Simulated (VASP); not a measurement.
## Gap of ZrSe2, level by level

Which functional reproduces the measured band gap of ZrSe2, and what does it cost? The levels: LDA, PBEsol, PBE, TB-mBJ, HSE06, PBE-EpsX, B3LYP, HSE03 and PBE + SOC. LASPH is on for some levels and off for others; the table marks which. The start is a computed cell from the Materials Project.

Program: VASP 6.6.1. Level of theory: LDA; plane waves and PAW (Zr_sv, Se), in the first sound run; inputs show where later runs differ. Results are calculated unless marked as measured.

**Measured values to reproduce.**

“Stress-Tuned Optical Transitions in Layered 1T-MX2 (M= Hf, Zr, Sn; X= S, Se) Crystals” (2022, arxiv:2210.12074) quotes from earlier work for ZrSe2, 1T octahedral layered (bulk crystal): band gap (fundamental indirect gap, quoted from earlier experiment) 1.2 eV [Literature value; other experiments cited in the same table give 1.10 and 1.18 eV.].

## 1. Starting point

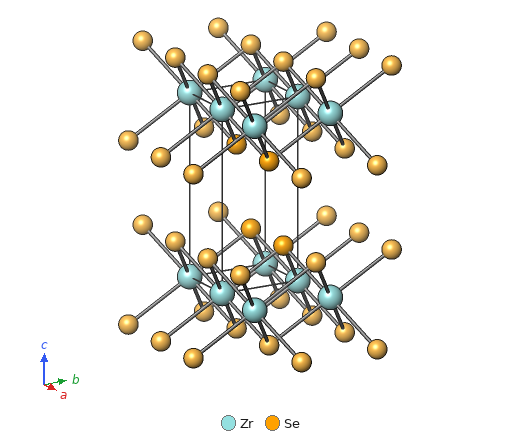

The cell as given, slightly off an axis (zirconium light teal, selenium orange). 2×1×1 cells are drawn. Some periodic images of atoms are drawn too.

Structure file:

```
Zr Se
1.0
     3.81115    0.00000    0.00000
    -1.90558    3.30055    0.00000
     0.00000    0.00000    6.39991
Zr Se
1 2
Direct
  0.00000 0.00000 0.00000
  0.66667 0.33333 0.75588
  0.33333 0.66667 0.24412
```

## 2. Bands with LDA, k 4×4×2

Levels along the symmetry lines show where the bands peak and cross; KPOINTS_OPT computes them in the converged potential. LDA, the lowest rung, knows the local density alone.

Input file INCAR:

```
SYSTEM = ZrSe2
PREC = Accurate
ENCUT = 400
EDIFF = 1E-06
NELM = 100
ISMEAR = 0
SIGMA = 0.02
LREAL = .FALSE.
ALGO = Normal
GGA = CA
NBANDS = 25
LORBIT = 11
LWAVE = .FALSE.
LCHARG = .FALSE.
KPAR = 4
```

Input file POSCAR:

```
ZrSe2
1.0
    3.8111525102      0.0000000000      0.0000000000
   -1.9055762551      3.3005548915      0.0000000000
    0.0000000000      0.0000000000      6.3999068900
Zr Se
1 2
Direct
    0.0000000000      0.0000000000      0.0000000000
    0.6666666700      0.3333333300      0.7558824100
    0.3333333300      0.6666666700      0.2441175900
```

Input file KPOINTS:

```
Automatic mesh
0
Gamma
4 4 2
0 0 0
```

Input file KPOINTS_OPT:

```
Line mode
16
Line-mode
Reciprocal
  0.00000000   0.00000000   0.00000000 GAMMA
  0.50000000   0.00000000   0.00000000 M

  0.50000000   0.00000000   0.00000000 M
  0.33333333   0.33333333   0.00000000 K

  0.33333333   0.33333333   0.00000000 K
  0.00000000   0.00000000   0.00000000 GAMMA

  0.00000000   0.00000000   0.00000000 GAMMA
  0.00000000   0.00000000   0.50000000 A

  0.00000000   0.00000000   0.50000000 A
  0.50000000   0.00000000   0.50000000 L

  0.50000000   0.00000000   0.50000000 L
  0.33333333   0.33333333   0.50000000 H

  0.33333333   0.33333333   0.50000000 H
  0.00000000   0.00000000   0.50000000 A

  0.50000000   0.00000000   0.50000000 L
  0.50000000   0.00000000   0.00000000 M

  0.33333333   0.33333333   0.00000000 K
  0.33333333   0.33333333   0.50000000 H
```

Potentials, in the order of the species: Zr_sv and Se (PBE family, release 64).

Run with:

```console
$ mpirun -np 4 vasp_std
```

Numbers of over 12 decimals in the logs are rounded to 6 here.

The program printed:

```text
[banner, memory and clock lines left out]
running    4 mpi-ranks, on    1 nodes
 distrk:  each k-point on    1 cores,    4 groups
 distr:  one band on    1 cores,    1 groups

 POSCAR found type information on POSCAR ZrSe
 POSCAR found :  2 types and       3 ions
|                                                                             |
|               ----> ADVICE to this user running VASP <----                  |
|                                                                             |
|     You enforced a specific xc type in the INCAR file but a different       |
|     [... a line on the potential file left out ...]
|     I HOPE YOU KNOW WHAT YOU ARE DOING!                                     |
|                                                                             |

 LDA part: xc-table for (Slater(with rela. corr.)+CA(PZ))
 , standard interpolation
 POSCAR, INCAR and KPOINTS ok, starting setup
 FFT: planning ... GRIDC
 FFT: planning ... GRID_SOFT
 FFT: planning ... GRID
 WAVECAR not read
 entering main loop
       N       E                     dE             d eps       ncg     rms          rms(c)
DAV:   1     0.138728694335E+03    0.13873E+03   -0.97000E+03   400   0.713E+02
DAV:   2    -0.153190559065E+02   -0.15405E+03   -0.14904E+03   497   0.202E+02
DAV:   3    -0.231261221898E+02   -0.78071E+01   -0.77207E+01   598   0.406E+01
DAV:   4    -0.233834786260E+02   -0.25736E+00   -0.25698E+00   552   0.597E+00
DAV:   5    -0.233870328325E+02   -0.35542E-02   -0.35541E-02   555   0.684E-01    0.134E+01
DAV:   6    -0.216160283228E+02    0.17710E+01   -0.38243E+00   437   0.946E+00    0.532E+00
DAV:   7    -0.215201121802E+02    0.95916E-01   -0.30693E-01   465   0.274E+00    0.256E+00
DAV:   8    -0.215042677148E+02    0.15844E-01   -0.58172E-02   497   0.118E+00    0.404E-01
DAV:   9    -0.215034856164E+02    0.78210E-03   -0.64407E-03   466   0.452E-01    0.203E-01
DAV:  10    -0.215034637283E+02    0.21888E-04   -0.60428E-04   503   0.132E-01    0.699E-02
DAV:  11    -0.215034537739E+02    0.99543E-05   -0.24386E-05   491   0.252E-02    0.227E-02
DAV:  12    -0.215034554192E+02   -0.16452E-05   -0.63739E-06   508   0.120E-02    0.506E-03
DAV:  13    -0.215034555271E+02   -0.10790E-06   -0.24063E-07   310   0.258E-03
   1 F= -.21503456E+02 E0= -.21503456E+02  d E =-.306693E-23
 Start KPOINTS_OPT (optional k-point list driver)
k-point batch [1-8\144]
       N       E                     dE             ncg
DAV:   1    -0.682781086318E+03   -0.16062E+04      400
DAV:   2    -0.193041940521E+04   -0.12476E+04      536
DAV:   3    -0.199521113270E+04   -0.64792E+02      652
DAV:   4    -0.199607799997E+04   -0.86687E+00      520
DAV:   5    -0.199608568642E+04   -0.76864E-02      574
DAV:   6    -0.199608583529E+04   -0.14887E-03      559
DAV:   7    -0.199608584202E+04   -0.67270E-05      480
DAV:   8    -0.199608584246E+04   -0.44399E-06      374
[...]
k-point batch [137-144\144]
       N       E                     dE             ncg
DAV:   1    -0.947878648440E+03   -0.71277E+04      416
DAV:   2    -0.201051727129E+04   -0.10626E+04      494
DAV:   3    -0.206669788785E+04   -0.56181E+02      660
DAV:   4    -0.206795721901E+04   -0.12593E+01      455
DAV:   5    -0.206797393658E+04   -0.16718E-01      547
DAV:   6    -0.206797401568E+04   -0.79098E-04      485
DAV:   7    -0.206797401660E+04   -0.92285E-06      417
```

The job ended after 13 s (4 MPI ranks of Intel Xeon 6975P-C (Granite Rapids), shared host; peak memory 0.66 GiB).

Lines that name or quote the potential files are left out of all logs, and their timing lines are given in words.

OUTCAR, selected parts (step 2):

```text
ion  position               nearest neighbor table
   1  0.000  0.000  0.000-   2 2.70   3 2.70   3 2.70   2 2.70   2 2.70   3 2.70
   2  0.667  0.333  0.756-   1 2.70   1 2.70   1 2.70
   3  0.333  0.667  0.244-   1 2.70   1 2.70   1 2.70

  LATTYP: Found a hexagonal cell.
 ALAT       =     3.8111525102
 C/A-ratio  =     1.6792576190

 Subroutine GETGRP returns: Found 12 space group operations
 (whereof 12 operations were pure point group operations)

The static configuration has the point symmetry D_3d.

 Found      8 irreducible k-points:

   k-points           NKPTS =      8   k-points in BZ     NKDIM =      8   number of bands    NBANDS=     25

   dimension x,y,z NGX =    28 NGY =   28 NGZ =   42
   dimension x,y,z NGXF=    56 NGYF=   56 NGZF=   84

   ENCUT  =  400.0 eV  29.40 Ry    5.42 a.u.   6.22  6.22 10.44*2*pi/ulx,y,z

   NELECT =      24.0000    total number of electrons

 k-points in reciprocal lattice and weights: Automatic mesh
   0.00000000  0.00000000  0.00000000       0.031
   0.25000000 -0.00000000  0.00000000       0.188
   0.50000000 -0.00000000  0.00000000       0.094
   0.25000000  0.25000000  0.00000000       0.188
   0.00000000  0.00000000  0.50000000       0.031
   0.25000000 -0.00000000  0.50000000       0.188
   0.50000000 -0.00000000  0.50000000       0.094
   0.25000000  0.25000000  0.50000000       0.188

 average (electrostatic) potential at core
       1 -80.4586       2 -53.5843       3 -53.5843

 E-fermi :   3.7155

 k-point     1 :       0.0000    0.0000    0.0000
  band No.  band energies     occupation
    ...
      8       0.9476      2.00000
      9       0.9476      2.00000
     10       3.4541      2.00000
     11       3.5785      2.00000
     12       3.5785      2.00000
     13       4.5375      0.00000
     14       4.5375      0.00000
     15       5.0172      0.00000
     16       7.9027      0.00000
     17       7.9027      0.00000
    ...

 k-point     2 :       0.2500   -0.0000    0.0000
  band No.  band energies     occupation
    ...
      8       0.4148      2.00000
      9       0.9091      2.00000
     10       1.1645      2.00000
     11       2.5288      2.00000
     12       2.9810      2.00000
     13       4.3546      0.00000
     14       5.6089      0.00000
     15       5.7526      0.00000
     16       7.6313      0.00000
     17       7.9791      0.00000
    ...

 k-point     3 :       0.5000   -0.0000    0.0000
  band No.  band energies     occupation
    ...
      8       0.6501      2.00000
      9       0.9662      2.00000
     10       1.1257      2.00000
     11       1.5925      2.00000
     12       2.3409      2.00000
     13       4.0619      0.00000
     14       5.9745      0.00000
     15       6.3060      0.00000
     16       8.3033      0.00000
     17       8.5066      0.00000
    ...

  Total       -1.8317222     -1.8317222     -1.6396385     -0.0000000      0.0000000     -0.0000000
  in kB      -36.4546773    -36.4546773    -32.6318545     -0.0000000      0.0000000     -0.0000000
  external PRESSURE =     -35.1804031 kB  Pullay stress =       0.0000000 kB

  energy-cutoff  :      400.00
  volume of cell :       80.50
      direct lattice vectors                 reciprocal lattice vectors
     3.811152510  0.000000000  0.000000000     0.262387820  0.151489679  0.000000000
    -1.905576255  3.300554892  0.000000000     0.000000000  0.302979357  0.000000000
     0.000000000  0.000000000  6.399906890     0.000000000  0.000000000  0.156252273

 POSITION                                       TOTAL-FORCE (eV/Angst)
 -----------------------------------------------------------------------------------
      0.00000      0.00000      0.00000         0.000000      0.000000      0.000000
      1.90558      1.10018      4.83758         0.000000      0.000000      0.259658
     -0.00000      2.20037      1.56233        -0.000000     -0.000000     -0.259658
 -----------------------------------------------------------------------------------
    total drift:                                0.000000      0.000000      0.000000

  FREE ENERGIE OF THE ION-ELECTRON SYSTEM (eV)
  ---------------------------------------------------
  free  energy   TOTEN  =       -21.5034555271 eV

  energy  without entropy=      -21.5034555271  energy(sigma->0) =      -21.50345553

 total charge
# of ion       s       p       d       tot
------------------------------------------
    1        2.168   6.002   1.457   9.627
    2        1.464   2.390   0.026   3.880
    3        1.464   2.390   0.026   3.880
--------------------------------------------------
tot          5.096  10.782   1.509  17.387

[... 3 further parts left out ...]
```

Spin-orbit coupling is off here; it would split degenerate levels. The PAW data sets were made with PBE, though LDA sets exist; this is a small mismatch. At this level the cell is under a tension of 3.5 GPa, so at these settings it is away from equilibrium.

This step gave:

| Item | Value |
| --- | --- |
| SCF cycles | 13 |
| electrons | 24 |
| bands | 25 |
| irreducible k-points | 8 |
| symmetry operations | 12 |
| free energy (TOTEN) | -21.50 eV |
| Fermi energy | 3.716 eV |
| pressure | -3.518 GPa |
| metallic | no |
| least gap on mesh and path | 0.2886 eV |
| least direct gap on mesh and path | 0.9589 eV |
| valence top at k | 0, 0, 0 |
| conduction bottom at k | 0.5, 0, 0.5 |
| least direct gap at k | 0, 0, 0 |

Electronic bands along the path, in eV, zero at the valence-band top; v1 is the highest filled band, c1 the lowest empty one:

| point | v4 | v3 | v2 | v1 | c1 | c2 | c3 | c4 |
| --- | --- | --- | --- | --- | --- | --- | --- | --- |
| Γ | -2.63 | -0.12 | 0.00 | 0.00 | 0.96 | 0.96 | 1.44 | 4.32 |
| M | -2.61 | -2.45 | -1.99 | -1.24 | 0.48 | 2.40 | 2.73 | 4.72 |
| K | -3.47 | -2.24 | -2.24 | -1.75 | 1.60 | 2.48 | 2.48 | 3.99 |
| Γ | -2.63 | -0.12 | 0.00 | 0.00 | 0.96 | 0.96 | 1.44 | 4.32 |
| A | -2.60 | -1.95 | -0.12 | -0.12 | 0.94 | 0.94 | 1.82 | 4.62 |
| L | -2.58 | -2.50 | -1.02 | -1.01 | 0.29 | 2.39 | 2.71 | 4.47 |
| H | -3.34 | -2.24 | -1.99 | -1.99 | 1.65 | 2.12 | 2.12 | 4.72 |
| A | -2.60 | -1.95 | -0.12 | -0.12 | 0.94 | 0.94 | 1.82 | 4.62 |
| jump to L | -2.58 | -2.50 | -1.02 | -1.01 | 0.29 | 2.39 | 2.71 | 4.47 |
| M | -2.61 | -2.45 | -1.99 | -1.24 | 0.48 | 2.40 | 2.73 | 4.72 |
| jump to K | -3.47 | -2.24 | -2.24 | -1.75 | 1.60 | 2.48 | 2.48 | 3.99 |
| H | -3.34 | -2.24 | -1.99 | -1.99 | 1.65 | 2.12 | 2.12 | 4.72 |

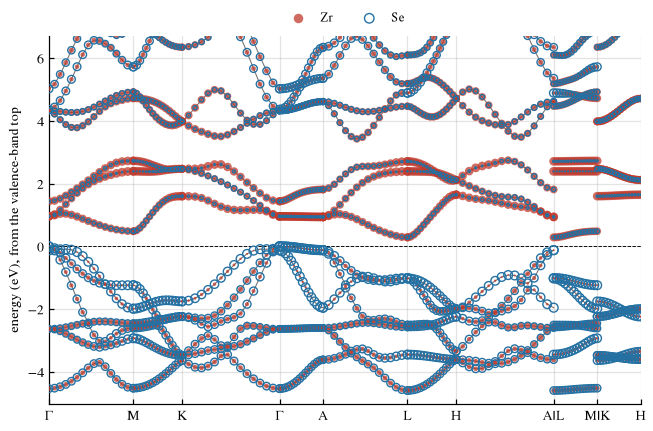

Electronic bands along the path; dots are coloured as in the legend, and their area grows with the weight.

Force by atom:

| atom | x (eV/Å) | y (eV/Å) | z (eV/Å) | size |
| --- | --- | --- | --- | --- |
| Zr1 | 0.000 | 0.000 | 0.000 | 0.000 |
| Se2 | 0.000 | 0.000 | 0.260 | 0.260 |
| Se3 | 0.000 | 0.000 | -0.260 | 0.260 |

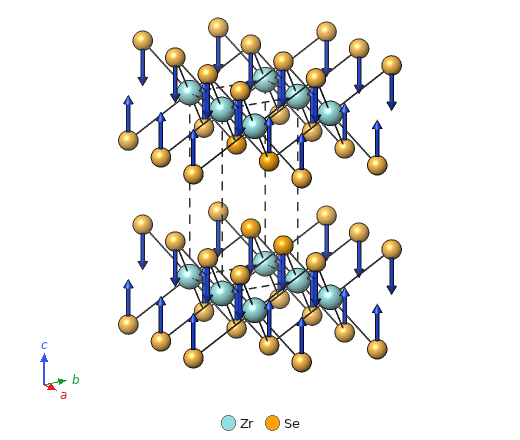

Force as arrows, the longest 0.260 eV/Å. 2×1×1 cells are drawn. Some periodic images of atoms are drawn too.

The gap is 0.29 eV, indirect, from Γ to L. The gap lies -0.91 eV from the measured 1.20 eV.

[end of part 1 of 6]

[Lines on the potential files, build, host, timing and source positions are cut from VASP's logs without a mark.]

[Logs are printed without paths, hosts, clocks, repeated set-up lines and the standing remarks that a program may print on its own settings, such as how far it seeks lower states.]

[Hosts, paths, dates, database ids (printed as entryN), source tags and the programs' standing remarks are cut or masked in the printed files.]

[A measured line is paired with the nearest computed mode of its activity, which favours agreement.]

[In band tables of VASP the shares of atoms and orbitals are scaled to a sum of 1 inside the atoms' spheres.]
